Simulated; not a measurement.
# Eu(NH2)3 (EuN3H6): adding an electron

What does adding an electron cost or gain for Eu(NH2)3 (EuN3H6)? Each charged state is run at several levels.

Program: an electronic-structure code, Gaussian basis. Level of theory: as each input shows. These are calculated values, not measurements.

The runs, in order: charge -1 octet, at the geometry of the septet (PBE0-D4/def2-TZVP, PBE-D4/def2-TZVP, PBE-QIDH/def2-TZVP); the starting septet's energies come from earlier runs.

**1. The structure**

The septet was relaxed beforehand with r2SCAN-D4/def2-SVP.

10 atoms, charge 0, spin multiplicity 7.

Atoms are counted from 1 here; the program's logs count them from 0.

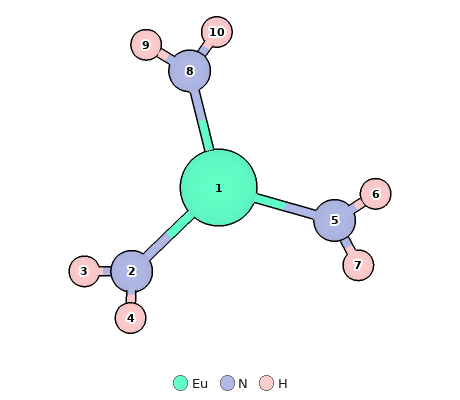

The geometry (europium green, nitrogen light blue, hydrogen pink); atoms are numbered from 1 in the order of the file.

Eu takes a core potential in the def2 sets. No spin-orbit coupling is included.

**2. Charge -1 octet at the fixed geometry, first pass, PBE0-D4/def2-SVP**

Contents of in.yaml:

```yaml
crystal:
  periodic: [false, false, false]
  atoms:
    - {symbol: Eu, position_ang: [-0.000010, 0.001193, 0.009920]}
    - {symbol: N, position_ang: [2.226512, 0.441145, -0.009000]}
    - {symbol: H, position_ang: [2.969696, -0.089501, -0.472746]}
    - {symbol: H, position_ang: [2.724873, 1.215567, 0.439046]}
    - {symbol: N, position_ang: [-1.496326, 1.707892, -0.001564]}
    - {symbol: H, position_ang: [-2.410688, 1.751011, 0.457777]}
    - {symbol: H, position_ang: [-1.417858, 2.614647, -0.471196]}
    - {symbol: N, position_ang: [-0.730073, -2.147825, 0.016502]}
    - {symbol: H, position_ang: [-0.305391, -2.960324, 0.472926]}
    - {symbol: H, position_ang: [-1.560736, -2.533815, -0.441665]}
basis:
  gaussian: {orbitals: def2-SVP}
total_charge: -1
magnetization: {spin_polarized: true, initial_magnetization: 7}
hamiltonian: {xc: pbe0, dispersion: d4}
output: {orbitals: {seedname: orbitals}}
```

Command:

```sh
> dft run in.yaml --threads 4 --pin off --events-out ev --progress --plain --max-ram 8704MiB
```

Standard output:

```text
Functional definition: PBE0
  name "PBE0"
  cite "Adamo & Barone, J. Chem. Phys. 110, 6158 (1999) doi:10.1063/1.478522"
  cite "Perdew, Burke & Ernzerhof, Phys. Rev. Lett. 77, 3865 (1996) doi:10.1103/PhysRevLett.77.3865"
  parent pbe
  parameter a = 0.25
  parameter kappa = 0.804
  parameter beta = 0.06672455060314922
  exchange = (1 - a)*pbe_x(kappa = kappa, mu = beta*pi^2/3) + a*exact_x
  correlation = pbe_c(beta = beta)
basis functions trapped inside cores are left out: 1
1405 factors; integrals over basis functions are off by at most 1.0e-3 eV
mean field evaluation 1: about -23582.9979 eV, gradient 3.3e2 eV
mean field evaluation 2: about -19187.9966 eV, gradient 1.5e3 eV
mean field evaluation 4: about -21833.9967 eV, gradient 1.0e3 eV
mean field evaluation 8: about -23886.1405 eV, gradient 1.5e1 eV
mean field evaluation 16: about -23889.6608 eV, gradient 1.8e0 eV
mean field evaluation 32: about -23889.4278 eV, gradient 1.6e0 eV
mean field -23889.67324185 eV, -877.9292986359 hartree, gradient 2.4e-5 eV, S^2 15.761442; 6 other end points of the search recorded, 0 dependent functions left out
reference -23889.67329985 eV, -877.9293007673 hartree; 35, 28 occupied and 114, 121 virtual orbitals, 1405 factors
Total energy: -23889.80812424 eV, -877.9342554722 hartree
```

It took 8.5 s on 4 threads of Intel Xeon 6975P-C, shared host; peak memory 0.66 GiB.

Report: HOMO 1.43 eV, LUMO 3.20 eV (over both spins); ⟨S²⟩ 15.761 (pure: 15.75). Doubts: highest occupied level lies above zero.

**3. Charge -1 octet at the fixed geometry, PBE0-D4/def2-TZVP**

start.molden holds the orbitals of an earlier run on this state, given as this run's starting guess.

Edit in.yaml of step 2 so:

```diff
@@ -14,3 +14,3 @@
 basis:
-  gaussian: {orbitals: def2-SVP}
+  gaussian: {orbitals: def2-TZVP, initial_orbitals: start.molden}
 total_charge: -1
@@ -18,2 +18,3 @@
 hamiltonian: {xc: pbe0, dispersion: d4}
+scf: {omitted_lower_state_checks: [starts]}
 output: {orbitals: {seedname: orbitals}}
```

The command is unchanged.

Standard output, shortened:

```text
Functional definition: PBE0
  name "PBE0"
  cite "Adamo & Barone, J. Chem. Phys. 110, 6158 (1999) doi:10.1063/1.478522"
  cite "Perdew, Burke & Ernzerhof, Phys. Rev. Lett. 77, 3865 (1996) doi:10.1103/PhysRevLett.77.3865"
  parent pbe
[...]
basis functions trapped inside cores are left out: 1
1701 factors; their error is unknown
[...]
mean field -23896.39468401 eV, -878.1763070794 hartree, gradient 2.2e-5 eV, S^2 15.760943; 0 other end points of the search recorded, 0 dependent functions left out
reference -23896.39475223 eV, -878.1763095863 hartree; 35, 28 occupied and 186, 193 virtual orbitals, 1701 factors
Total energy: -23896.52957662 eV, -878.1812642912 hartree
Checks for a lower state left out: starts
```

It took 6 s on 4 threads of Intel Xeon 6975P-C, shared host; peak memory 1 GiB.

HOMO 1.26 eV, LUMO 3.14 eV (over both spins); ⟨S²⟩ 15.761 (pure: 15.75). Doubts: highest occupied level lies above zero.

**4. Charge -1 octet at the fixed geometry, PBE-D4/def2-TZVP**

Edit in.yaml of step 3 so:

```diff
@@ -17,3 +17,3 @@
 magnetization: {spin_polarized: true, initial_magnetization: 7}
-hamiltonian: {xc: pbe0, dispersion: d4}
+hamiltonian: {xc: pbe, dispersion: d4}
 scf: {omitted_lower_state_checks: [starts]}
```

Launched as before.

Standard output:

```text
Functional definition: PBE
  name "PBE"
  cite "Perdew, Burke & Ernzerhof, Phys. Rev. Lett. 77, 3865 (1996) doi:10.1103/PhysRevLett.77.3865"
  parent pbe
  parameter kappa = 0.804
  parameter beta = 0.06672455060314922
  exchange = pbe_x(kappa = kappa, mu = beta*pi^2/3)
  correlation = pbe_c(beta = beta)
these checks for a lower state are left out or cut short: starts
basis functions trapped inside cores are left out: 1
1520 factors; their error is unknown
mean field evaluation 1: about -23898.6392 eV, gradient 7.9e0 eV
mean field evaluation 2: about -23898.8899 eV, gradient 2.0e0 eV
mean field evaluation 4: about -23898.8731 eV, gradient 2.4e-1 eV
mean field evaluation 8: about -23898.8732 eV, gradient 4.6e-5 eV
mean field -23898.87322264 eV, -878.2673916938 hartree, gradient 6.7e-6 eV, S^2 15.761444; 0 other end points of the search recorded, 0 dependent functions left out
reference -23898.87330425 eV, -878.2673946929 hartree; 35, 28 occupied and 186, 193 virtual orbitals, 1520 factors
Total energy: -23899.02953537 eV, -878.2731360808 hartree
Checks for a lower state left out: starts
```

It took 3.5 s on 4 threads of Intel Xeon 6975P-C, shared host.

From the report: HOMO 2.03 eV, LUMO 2.37 eV (over both spins); ⟨S²⟩ 15.761 (pure: 15.75). Doubts: highest occupied level lies above zero.

**5. Charge -1 octet at the fixed geometry, PBE-QIDH/def2-TZVP**

Edit in.yaml of step 4 so:

```diff
@@ -17,4 +17,3 @@
 magnetization: {spin_polarized: true, initial_magnetization: 7}
-hamiltonian: {xc: pbe, dispersion: d4}
+hamiltonian: {xc: {name: PBE-QIDH}}
 scf: {omitted_lower_state_checks: [starts]}
-output: {orbitals: {seedname: orbitals}}
```

The command is unchanged.

Standard output, shortened:

```text
Functional definition: PBE-QIDH
  name "PBE-QIDH"
  cite "Brémond, Sancho-García, Pérez-Jiménez & Adamo, J. Chem. Phys. 141, 031101 (2014) doi:10.1063/1.4890314"
  cite "Perdew, Burke & Ernzerhof, Phys. Rev. Lett. 77, 3865 (1996) doi:10.1103/PhysRevLett.77.3865"
[...]
basis functions trapped inside cores are left out: 1
1651 factors; integrals over basis functions are off by at most 1.2e-3 eV
[...]
mean field -23868.78291788 eV, -877.1615933900 hartree, gradient 2.1e-6 eV, S^2 15.761351; 0 other end points of the search recorded, 0 dependent functions left out
7 core orbitals not correlated: weight in the atoms' cores, before any rotation towards them, 1.000 or more for the frozen orbitals, at most 0.000 for the correlated occupied ones
reference -23868.78294531 eV, -877.1615943980 hartree; 28, 21 occupied and 186, 193 virtual orbitals, 1651 factors
second order -49.42006803 eV of doubles, -0.00000000 eV of singles
Total energy: -23885.25630132 eV, -877.7669790654 hartree
Checks for a lower state left out: starts
```

Wall time 7.5 s (4 threads of Intel Xeon 6975P-C, shared host); peak memory 0.79 GiB.

⟨S²⟩ 15.761 (pure: 15.75).

**6. Vertical electron affinity**

Starting state less charged state (positive: the electron is bound), septet to octet; the starting state's energies are those of its earlier runs.

```
             level  vertical electron affinity (eV)   time
 PBE-D4/def2-TZVP†                            +1.02  6.8 s
 PBE0-D4/def2-TZVP                            +1.15   20 s
PBE-QIDH/def2-TZVP                            +0.80   49 s
```

Times add the two runs; a level without a time comes out of a correlated run. † marks a level with a doubtful state (flagged, unstable, out of aufbau order, or strongly spin-contaminated); such levels are left out of the summary.

Beside −ε(LUMO) of the starting state (over both spins):

```
            level  −ε(LUMO) (eV)  by difference (eV)  mismatch (eV)
PBE0-D4/def2-TZVP           3.51                1.15          +2.36
```

**7. Summary of results**

| quantity | value |
| --- | --- |
| vertical electron affinity, functionals in def2-TZVP | 0.80 (PBE-QIDH) to 1.15 eV (PBE0-D4) |

In words: The vertical electron affinity spans 0.80 to 1.15 eV over the functionals. The anion's highest level lies above zero where self-interaction lifts it, so diffuse functions weigh on these values. The charged states' spins were chosen beforehand and needn't be their lowest.
